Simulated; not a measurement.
# Al2BC3: what a guessed cell relaxes into, part 3 of 3

Where does this trial cell of Al2BC3 go when cell and atoms are let free?

DFT PBE, scalar-relativistic, plane waves, PAW. Earlier steps stand in the parts before.

**6. Final relaxation**

The end of the coarse run is made exact in the group found at a tolerance of 0.06 Å and reduced to its primitive cell.

input.yaml reads:

```yaml
crystal:
  lattice:
    - [2.6305555768, 0.0, 0.0]
    - [-1.3152777884, 2.2781279556, 0.0]
    - [0.0, 0.0, 11.3317313076]
  atoms:
    - { symbol: Al, position: [0.3333333333, 0.6666666667, 0.6837984945] }
    - { symbol: Al, position: [0.3333333333, 0.6666666667, 0.3162015055] }
    - { symbol: B, position: [0.6666666667, 0.3333333333, 0.5] }
    - { symbol: C, position: [0.6666666667, 0.3333333333, 0.0] }
    - { symbol: C, position: [0.0, 0.0, 0.5] }
    - { symbol: C, position: [0.0, 0.0, 0.0] }
basis:
  ecutwfc: 420
kpoints:
  mp_grid: { grid: [18, 18, 4] }
hamiltonian:
  xc: pbe
scf:
  occupations: { method: gaussian, width: 0.1 }
output:
  forces: true
  stress: true
  eigenvalues: true
relax:
  adjacent_minimum: "off"
  f_tol: 0.01
  max_steps: 80
  cell: { stress_tol: 0.05 }
```

On the command line:

```console
dft run input.yaml --threads 1 --pin off --max-ram 2560MiB --backend cpu --events-out ev --progress --plain --runs-dir out
```

The program printed:

```text
Warning: RAYON_NUM_THREADS=1 ignored (pool sized by the plan → 1); use --threads N
Engine: dft, x86_64-unknown-linux-gnu
Pseudopotentials: kind: paw
Pseudopotential: Al, paw, valence charge 3, recommended cutoff 420 eV (normal), Al.paw
Pseudopotential: B, paw, valence charge 3, recommended cutoff 420 eV (normal), B.paw
Pseudopotential: C, paw, valence charge 4, recommended cutoff 420 eV (normal), C.paw
Functional definition: PBE
  parameter kappa = 0.804
  parameter beta = 0.06672455060314922
  exchange = pbe_x(kappa = kappa, mu = beta*pi^2/3)
  correlation = pbe_c(beta = beta)
Crystal: 6 atoms, lattice volume = 67.908 Å³
Basis set: ecut = 420 eV, 1363 PW (Γ), exchange–correlation on 36×36×160 points (8 copies of the dense FFT grid, shifted against one another)
Bands: 17, of which v1, the nominal top of the filled ones, is band 11 counted from 1 (10 counted from 0)
Symmetry: 12 space group operations
Space group: P-6m2 (ITA 187), of the structure as read, at distance tolerance 4.1e-5 Å
k-points: 111 of 1296 (time reversal used)
Non-local potential: Al, projectors of the file, l = 0: 2, l = 1: 2, l = 2: 1
Non-local potential: B, projectors of the file, l = 0: 2, l = 1: 2, l = 2: 1
Non-local potential: C, projectors of the file, l = 0: 2, l = 1: 2, l = 2: 1
PAW form: soft (Blöchl's): semilocal exchange-correlation on the pseudo side does not see the compensation charge
PAW one-centre angular grid: Al, 110 points (default); XC on 64 Gauss nodes
PAW one-centre angular grid: B, 110 points (default); XC on 64 Gauss nodes
PAW one-centre angular grid: C, 110 points (default); XC on 64 Gauss nodes
Initial density: superposition of atomic densities (neutral atoms: chi_scale 0, normalization atom), corrected by the library's trained network
Initial wavefunctions: pseudopotential atomic-orbital guess
Functional: x = pbe(κ = 0.804, μ = 0.2195149727645171), c = pbe(β = 0.06672455060314922)
SCF iter   1: F=—  HF=-1981.784509 eV  |F-HF|=—  |Δ(HF+E_count)|=         —  Δρ=5.46e-3  dr2=4.43e-2  ethr=1.77e-3  ⟨swp⟩=6.3  Hψ=11363  notcnv=0  defer=4
preconditioner: auto → none  [metal: Δε(μ)=0.012 eV  Ē_g=11.585 eV  σ=0.100 eV  W_gap=0.07  n_scr=8 (ndim 8)  ℏωp=20.6 eV  f_vac=0.000  D(μ)=1.41/eV (n_scr^D=6)  sad-step TF]
SCF iter   2: F=—  HF=-1981.783322 eV  |F-HF|=—  |Δ(HF+E_count)|=   1.19e-3  Δρ=3.51e-3  dr2=3.67e-2  ethr=2.11e-4  ⟨swp⟩=1.0  Hψ=2775  notcnv=0  defer=4
SCF iter   3: F=—  HF=-1981.780553 eV  |F-HF|=—  |Δ(HF+E_count)|=   2.77e-3  Δρ=1.75e-3  dr2=1.13e-2  ethr=1.75e-4  ⟨swp⟩=1.8  Hψ=1851  notcnv=0  defer=4
SCF iter   4: F=—  HF=-1981.779072 eV  |F-HF|=—  |Δ(HF+E_count)|=   1.48e-3  Δρ=4.53e-4  dr2=8.08e-4  ethr=5.38e-5  ⟨swp⟩=1.0  Hψ=2752  notcnv=0  defer=25
SCF iter   5: F=—  HF=-1981.778999 eV  |F-HF|=—  |Δ(HF+E_count)|=   7.23e-5  Δρ=1.44e-4  dr2=1.52e-5  ethr=3.85e-6  ⟨swp⟩=1.5  Hψ=1827  notcnv=0  defer=27
SCF iter   6: F=—  HF=-1981.778911 eV  |F-HF|=—  |Δ(HF+E_count)|=   8.80e-5  Δρ=4.38e-5  dr2=6.90e-7  ethr=7.24e-8  ⟨swp⟩=2.6  Hψ=2804  notcnv=0  defer=27
SCF iter   7: F=-1981.778912 eV  HF=-1981.778912 eV  |F-HF|=1.90e-8  |Δ(HF+E_count)|=   3.42e-7  Δρ=7.84e-6  dr2=5.32e-8  ethr=4.76e-10  ⟨swp⟩=9.9  Hψ=9987  notcnv=0
SCF 1 converged in 7 iterations: F = -1981.778912 eV  dr2 = 5.32e-8
relax step   1: F+E_penalty+E_count = -1981.77891162 eV  Δ(F+E_penalty+E_count) = +0.000e0 eV  max|allowed force component| = 1.427e-1 eV/Å  Δτ_max = 0.0000 Å  P = +0.627 GPa  Ω = 67.908 Å³  (7 SCF iters, dr2 threshold 1.00e-7 eV, accepted)
Crystal: 6 atoms, lattice volume = 67.904 Å³
Initial density: handed on by an earlier stage of this run
Initial wavefunctions: those handed on with the density
iter 1 solved again at ethr=4.29e-5 eV; its pass at ethr=3.10e-3 eV (dr2=9.00e-3 eV) is discarded
SCF iter   1: F=—  HF=-1981.785758 eV  |F-HF|=—  |Δ(HF+E_count)|=         —  Δρ=1.59e-3  dr2=8.87e-3  ethr=4.29e-5  ⟨swp⟩=1.2  Hψ=11128  notcnv=0
preconditioner: auto → none  [metal: Δε(μ)=0.025 eV  Ē_g=11.525 eV  σ=0.100 eV  W_gap=0.14  n_scr=8 (ndim 8)  ℏωp=20.6 eV  f_vac=0.000  D(μ)=1.12/eV (n_scr^D=6)]
SCF iter   2: F=—  HF=-1981.784505 eV  |F-HF|=—  |Δ(HF+E_count)|=   1.25e-3  Δρ=5.37e-4  dr2=1.09e-3  ethr=4.22e-5  ⟨swp⟩=1.5  Hψ=2010  notcnv=0
SCF iter   3: F=—  HF=-1981.784342 eV  |F-HF|=—  |Δ(HF+E_count)|=   1.63e-4  Δρ=2.82e-4  dr2=4.22e-5  ethr=5.18e-6  ⟨swp⟩=2.0  Hψ=2340  notcnv=0
SCF iter   4: F=—  HF=-1981.784257 eV  |F-HF|=—  |Δ(HF+E_count)|=   8.48e-5  Δρ=6.20e-5  dr2=2.89e-6  ethr=2.01e-7  ⟨swp⟩=2.3  Hψ=2953  notcnv=0
iter 5 did not close the SCF: its close was put off for the readings that it lacked (scf_convergence_deferred on its scf_iter line)
SCF iter   5: F=-1981.784256 eV  HF=-1981.784257 eV  |F-HF|=6.93e-8  |Δ(HF+E_count)|=   4.49e-7  Δρ=1.55e-5  dr2=1.62e-7  ethr=1.37e-8  ⟨swp⟩=2.1  Hψ=2801  notcnv=0
SCF iter   6: F=-1981.784256 eV  HF=-1981.784257 eV  |F-HF|=1.37e-8  |Δ(HF+E_count)|=   1.20e-8  Δρ=2.79e-6  dr2=1.60e-8  ethr=7.73e-10  ⟨swp⟩=2.5  Hψ=6973  notcnv=0
SCF 2 converged in 6 iterations: F = -1981.784256 eV  dr2 = 1.60e-8
relax step   2: F+E_penalty+E_count = -1981.78425649 eV  Δ(F+E_penalty+E_count) = -5.345e-3 eV  max|allowed force component| = 8.096e-2 eV/Å  Δτ_max = 0.0233 Å  P = +0.358 GPa  Ω = 67.904 Å³  energy of the carried Pulay correction = +6.899e-6 eV  (6 SCF iters, dr2 threshold 6.00e-7 eV, accepted)
Crystal: 6 atoms, lattice volume = 68.233 Å³
Basis set: ecut = 420 eV, 1365 PW (Γ), exchange–correlation on 36×36×160 points (8 copies of the dense FFT grid, shifted against one another)
iter 1 solved again at ethr=4.06e-5 eV; its pass at ethr=3.10e-3 eV (dr2=8.53e-3 eV) is discarded
SCF iter   1: F=—  HF=-1981.785803 eV  |F-HF|=—  |Δ(HF+E_count)|=         —  Δρ=1.70e-3  dr2=8.45e-3  ethr=4.06e-5  ⟨swp⟩=1.2  Hψ=11203  notcnv=0
preconditioner: auto → none  [metal: Δε(μ)=0.040 eV  Ē_g=11.455 eV  σ=0.100 eV  W_gap=0.22  n_scr=8 (ndim 8)  ℏωp=20.6 eV  f_vac=0.000  D(μ)=1.28/eV (n_scr^D=6)]
SCF iter   2: F=—  HF=-1981.784724 eV  |F-HF|=—  |Δ(HF+E_count)|=   1.08e-3  Δρ=6.23e-4  dr2=6.62e-4  ethr=4.02e-5  ⟨swp⟩=1.4  Hψ=1976  notcnv=0
SCF iter   3: F=—  HF=-1981.784606 eV  |F-HF|=—  |Δ(HF+E_count)|=   1.18e-4  Δρ=3.46e-4  dr2=6.24e-5  ethr=3.15e-6  ⟨swp⟩=2.4  Hψ=2669  notcnv=0
SCF iter   4: F=—  HF=-1981.784533 eV  |F-HF|=—  |Δ(HF+E_count)|=   7.26e-5  Δρ=6.30e-5  dr2=1.78e-6  ethr=2.97e-7  ⟨swp⟩=1.5  Hψ=2260  notcnv=0
iter 5 did not close the SCF: its close was put off for the readings that it lacked (scf_convergence_deferred on its scf_iter line)
SCF iter   5: F=-1981.784534 eV  HF=-1981.784534 eV  |F-HF|=1.55e-8  |Δ(HF+E_count)|=   3.28e-7  Δρ=1.29e-5  dr2=5.32e-8  ethr=8.46e-9  ⟨swp⟩=2.1  Hψ=2861  notcnv=0
SCF iter   6: F=-1981.784534 eV  HF=-1981.784534 eV  |F-HF|=1.84e-9  |Δ(HF+E_count)|=   2.27e-8  Δρ=2.31e-6  dr2=3.76e-9  ethr=2.53e-10  ⟨swp⟩=2.4  Hψ=6385  notcnv=0
the search or the solves at the SCF's close seem to have found levels that the self-consistency loop had missed (the run counts 1). By its estimate they hold under 1e-12 electrons; where the run keeps them, the occupations were computed again with them
SCF 3 converged in 6 iterations: F = -1981.784534 eV  dr2 = 3.76e-9
relax step   3: F+E_penalty+E_count = -1981.78453379 eV  Δ(F+E_penalty+E_count) = -2.773e-4 eV  max|allowed force component| = 6.036e-2 eV/Å  Δτ_max = 0.0217 Å  P = -0.033 GPa  Ω = 68.233 Å³  energy of the carried Pulay correction = -6.104e-4 eV  (6 SCF iters, dr2 threshold 6.00e-7 eV, accepted)
[... 13 lines left out ...]
relax step   4: F+E_penalty+E_count = -1981.78537939 eV  Δ(F+E_penalty+E_count) = -8.456e-4 eV  max|allowed force component| = 3.603e-4 eV/Å  Δτ_max = 0.0126 Å  P = +0.018 GPa  Ω = 68.243 Å³  energy of the carried Pulay correction = -6.277e-4 eV  (6 SCF iters, dr2 threshold 6.00e-7 eV, accepted)
[... 12 lines left out ...]
relax step   5: F+E_penalty+E_count = -1981.78603866 eV  Δ(F+E_penalty+E_count) = -6.593e-4 eV  max|allowed force component| = 5.082e-4 eV/Å  Δτ_max = 0.0000 Å  P = +0.030 GPa  Ω = 68.243 Å³  stress off target by 5.91e-2 GPa  SCF on the basis re-selected at this cell (its energy is not comparable with the rows above)  (6 SCF iters)
[... 12 lines left out ...]
relax step   6: F+E_penalty+E_count = -1981.78586469 eV  Δ(F+E_penalty+E_count) = +1.740e-4 eV  max|allowed force component| = 2.900e-4 eV/Å  Δτ_max = 0.0032 Å  P = +0.003 GPa  Ω = 68.355 Å³  energy of the carried Pulay correction = -2.086e-4 eV  (6 SCF iters, dr2 threshold 8.74e-9 eV, accepted)
[... 11 lines left out ...]
relax step   7: F+E_penalty+E_count = -1981.78559588 eV  Δ(F+E_penalty+E_count) = +2.688e-4 eV  max|allowed force component| = 1.188e-4 eV/Å  Δτ_max = 0.0046 Å  P = -0.013 GPa  Ω = 68.510 Å³  energy of the carried Pulay correction = -4.971e-4 eV  (6 SCF iters, accepted)
iter 1 solved again at ethr=2.65e-7 eV; its pass at ethr=3.10e-3 eV (dr2=5.56e-5 eV) is discarded
SCF iter   1: F=—  HF=-1981.786134 eV  |F-HF|=—  |Δ(HF+E_count)|=         —  Δρ=1.81e-5  dr2=3.59e-8  ethr=2.65e-7  ⟨swp⟩=3.1  Hψ=16568  notcnv=0
eigensolver tolerance schedule: the retry pair's looser diagonalisation over-reported the residual by 1546.66 of it (diagonalisation noise at 0.15 of the residual, at the tolerance the schedule requests for it); recorded, not acted on — ethr = c·dr2/N_el stays at c = 1.0e-1
preconditioner: auto → none  [metal: Δε(μ)=0.032 eV  Ē_g=11.479 eV  σ=0.100 eV  W_gap=0.18  n_scr=8 (ndim 8)  ℏωp=20.6 eV  f_vac=0.000  D(μ)=1.18/eV (n_scr^D=6)]
SCF iter   2: F=—  HF=-1981.786062 eV  |F-HF|=—  |Δ(HF+E_count)|=   7.21e-5  Δρ=8.94e-6  dr2=6.70e-9  ethr=1.71e-10  ⟨swp⟩=2.8  Hψ=3407  notcnv=0
SCF iter   3: F=—  HF=-1981.786062 eV  |F-HF|=—  |Δ(HF+E_count)|=   7.88e-8  Δρ=1.47e-6  dr2=6.92e-10  ethr=3.19e-11  ⟨swp⟩=2.0  Hψ=3026  notcnv=0
SCF iter   4: F=—  HF=-1981.786062 eV  |F-HF|=—  |Δ(HF+E_count)|=   1.73e-9  Δρ=3.24e-7  dr2=7.87e-11  ethr=3.30e-12  ⟨swp⟩=2.4  Hψ=2856  notcnv=0
iter 5 did not close the SCF: its close was put off for the readings that it lacked (scf_convergence_deferred on its scf_iter line)
SCF iter   5: F=-1981.786062 eV  HF=-1981.786062 eV  |F-HF|=6.37e-12  |Δ(HF+E_count)|=  3.57e-11  Δρ=1.48e-7  dr2=7.60e-12  ethr=1.00e-12  ⟨swp⟩=1.2  Hψ=1923  notcnv=0
SCF iter   6: F=-1981.786062 eV  HF=-1981.786062 eV  |F-HF|=9.09e-13  |Δ(HF+E_count)|=  9.09e-12  Δρ=2.07e-8  dr2=9.28e-13  ethr=1.00e-12  ⟨swp⟩=3.2  Hψ=6552  notcnv=0
SCF 8 converged in 6 iterations: F = -1981.786062 eV  dr2 = 9.28e-13
relax step   8: F+E_penalty+E_count = -1981.78606168 eV  Δ(F+E_penalty+E_count) = -4.658e-4 eV  max|allowed force component| = 2.108e-4 eV/Å  Δτ_max = 0.0000 Å  P = -0.006 GPa  Ω = 68.510 Å³  stress off target by 1.84e-2 GPa  SCF on the basis re-selected at this cell (its energy is not comparable with the rows above)  (6 SCF iters)
basis re-selected at this cell: Δ(F+E_penalty+E_count) = -4.658e-4 eV, ΔP = +0.006 GPa vs the last step (what re-selecting the basis moved, of the pressure what is left beyond the Pulay correction that the steps carried, after the strain that the cell walked since its last selection, with what the two solves' SCF thresholds leave and, on support functions, any second-order correction that the steps lacked; it is no measure of the basis error at this ecutwfc). This SCF's stress stands 1.84e-2 GPa from its target on what of the cell is left free (relax.cell.stress_tol is 5.00e-2 GPa) and its largest allowed force component is 2.11e-4 eV/Å (relax.f_tol is 1.00e-2 eV/Å): within both
SCF converged after 6 iterations
Free energy (F): -1981.786062 eV
Harris-Foulkes:  -1981.786062 eV  (|F-HF|=9.09e-13)
Internal energy: -1981.780172 eV  (E = F + TS)
E sigma→0 (E₀):  -1981.783117 eV
Entropy (-TS):   -0.005890 eV (-0.982 meV/atom)
Fermi energy:    7.680059 eV
--- Per-component energies (eV) ---
  E_band       = 6.637717
  E_kinetic    = 364.504188
  E_local      = -776.340424  (includes V_loc(G=0)·N_el)
  E_nonlocal   = 113.532318
  E_hartree    = 304.377283
  E_xc         = -255.555651
  E_vxc        = -274.303863  (∫ρ·V_xc dr)
  E_paw        = -1310.686857  (= ΣΔE_a)
  E_vpaw       = -29.509063  (= ΣTr[D̂ρ^β])
  E_aug_tail   = 0.000014  (compensation charges beyond the density's cutoff)
  E_ewald      = -421.611044
  E_smearing   = -0.005890  (= −TS)
  E_closure    = -0.000000  (closes the sum)
  Σ components = -1981.786062   (vs F -1981.786062, Δ=0.00e0)
--- Forces (eV/Å), atoms counted from 1 ---
  atom   1  Al    -0.00000000    -0.00000000    -0.00021077
  atom   2  Al    -0.00000000    -0.00000000     0.00021077
  atom   3  B     -0.00000000     0.00000000     0.00000000
  atom   4  C     -0.00000000     0.00000000     0.00000000
  atom   5  C      0.00000000     0.00000000     0.00000000
  atom   6  C      0.00000000    -0.00000000    -0.00000000
  max |Σ_I F_I| component: 2.10e-16 eV/Å
--- Stress (GPa, compression-positive) ---
       -0.018401       0.000000      -0.000000
        0.000000      -0.018401       0.000000
       -0.000000       0.000000       0.017306
  P = ⅓ Tr σ = -0.0065 GPa (-0.065 kbar)
--- Band table (eV; the first three rows and the last of 111) ---
  k-point 0: bands = ["-10.9728", "-9.1293", "-3.4405", "-0.7877", "0.2417", "2.4468", "4.0109", "4.0109", "6.6402", "6.6402", "7.0963", "10.5016", "14.1988", "14.1988", "14.3016", "15.4594", "16.1791"]
  k-point 1: bands = ["-10.9728", "-9.1294", "-3.4340", "-0.8941", "0.4579", "2.2611", "4.0112", "4.0112", "6.6403", "6.6403", "7.3779", "10.0442", "14.1984", "14.1984", "14.9380", "15.4594", "16.1790"]
  k-point 2: bands = ["-10.9728", "-9.1294", "-3.4274", "-0.9794", "0.6863", "2.0464", "4.0110", "4.0110", "6.6402", "6.6402", "7.7377", "9.5494", "14.1982", "14.1982", "15.4595", "16.1789", "16.1789"]
  k-point 110: bands = ["-4.9598", "-4.9588", "-3.8499", "-2.1614", "-1.0084", "-0.8112", "4.2252", "4.9619", "6.6898", "6.7235", "7.4321", "7.4984", "8.4671", "9.4315", "9.8393", "10.5753", "12.6982"]
--- Relaxed structure (6 steps of the walk, 6 accepted, 2 SCFs on fresh bases) ---
  F+E_penalty+E_count = -1981.78606168 eV   max|allowed force component| = 2.108e-4 eV/Å   (the final SCF, on the basis selected at the relaxed cell)
  cell:  # Å, volume = 68.5103 Å³
    - [2.6306104222490054, 6.089066465884599e-21, 2.508411110337483e-32]
    - [-1.3153052111245027, 2.2781754531277474, 9.199345556446282e-33]
    - [1.0823396513649782e-31, 1.0814481030524862e-31, 11.431739954884803]
  atoms:
    - { symbol: Al, position: [0.3333333333333333, 0.6666666666666666, 0.6859679198407743] }
    - { symbol: Al, position: [0.3333333333333333, 0.6666666666666666, 0.31403208015922546] }
    - { symbol: B, position: [0.6666666666666666, 0.3333333333333333, 0.5] }
    - { symbol: C, position: [0.6666666666666666, 0.3333333333333333, -3.8271368886353606e-20] }
    - { symbol: C, position: [3.6462347259802854e-32, 2.619801443023004e-32, 0.5] }
    - { symbol: C, position: [-8.184409251825707e-32, -1.0492356442655778e-32, -3.827136888635361e-20] }
```

Run time: 3.8 min. Hardware: 1 thread of Intel Xeon at 2.50GHz (Skylake/Cascade Lake), shared host; peak memory 0.47 GiB.

The steps of the relaxation:

| step | energy from step 1 (eV/cell) | largest force component (eV/Å) | pressure (GPa) | volume (Å³) |
| --- | --- | --- | --- | --- |
| 1 | 0.0000 | 0.1427 | 0.63 | 67.91 |
| 2 | -0.0053 | 0.0810 | 0.36 | 67.90 |
| 3 | -0.0056 | 0.0604 | -0.03 | 68.23 |
| 4 | -0.0065 | 0.0004 | 0.02 | 68.24 |
| 5 | -0.0071 | 0.0005 | 0.03 | 68.24 |
| 6 | -0.0070 | 0.0003 | 0.00 | 68.36 |
| 7 | -0.0067 | 0.0001 | -0.01 | 68.51 |
| 8 | -0.0071 | 0.0002 | -0.01 | 68.51 |

Step 1 is the start. Steps 5, 8 each repeat the geometry before them on a plane-wave basis chosen anew, so the energy can jump there without any move.

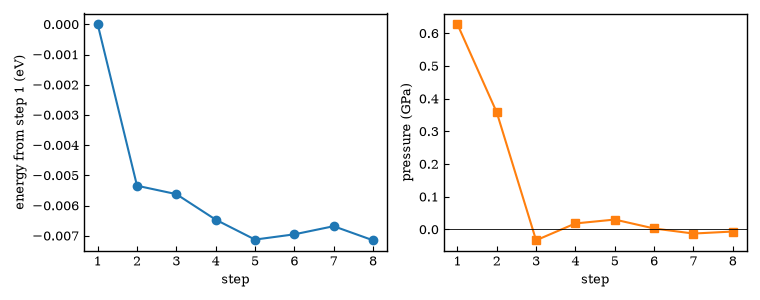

Energy and pressure along the relaxation.

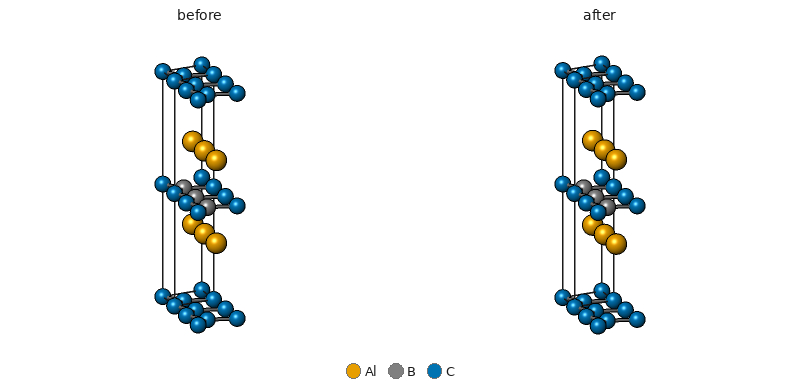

The structure before (left) and after (right) the relaxation, drawn at the same scale.

|  | before | after | change |
| --- | --- | --- | --- |
| a (Å) | 2.631 | 2.631 | 0.0 % |
| b (Å) | 2.631 | 2.631 | 0.0 % |
| c (Å) | 11.332 | 11.432 | +0.9 % |
| volume (Å³/atom) | 11.32 | 11.42 | +0.9 % |
| shortest distance (Å) | 1.519 | 1.519 | 0.0 % |
| space group (0.01 Å) | P-6m2 | P-6m2 | same |

The run keeps the 12 symmetry operations of the start, so it could not have lowered the symmetry.

**7. Outcome**

This closing draws on all 3 parts. Changes of volume or cell count from the first structure of part 1.

| quantity | value |
| --- | --- |
| symmetry at the end (tolerance 0.05 Å) | space group P-6m2 (No. 187) |
| conventional cell | a = 2.631 Å, b = 2.631 Å, c = 11.432 Å, α = 90.00°, β = 90.00°, γ = 120.00° |
| volume | 11.42 Å³/atom |
| energy over the elements | +0.33 eV/atom |
| gap on the mesh | none (metal) |

In words: The space group P-6m2 (No. 187) is kept, and the volume per atom shrinks by 9.1 % from the first guess. With a positive formation energy it can't be a ground state. No finished test with a distortion of lower symmetry is shown, so the end may be a saddle point. Layers here are held mostly by dispersion, which this level lacks, so their spacing and the stiffness across them are unreliable there. Other magnetic orders were not searched.
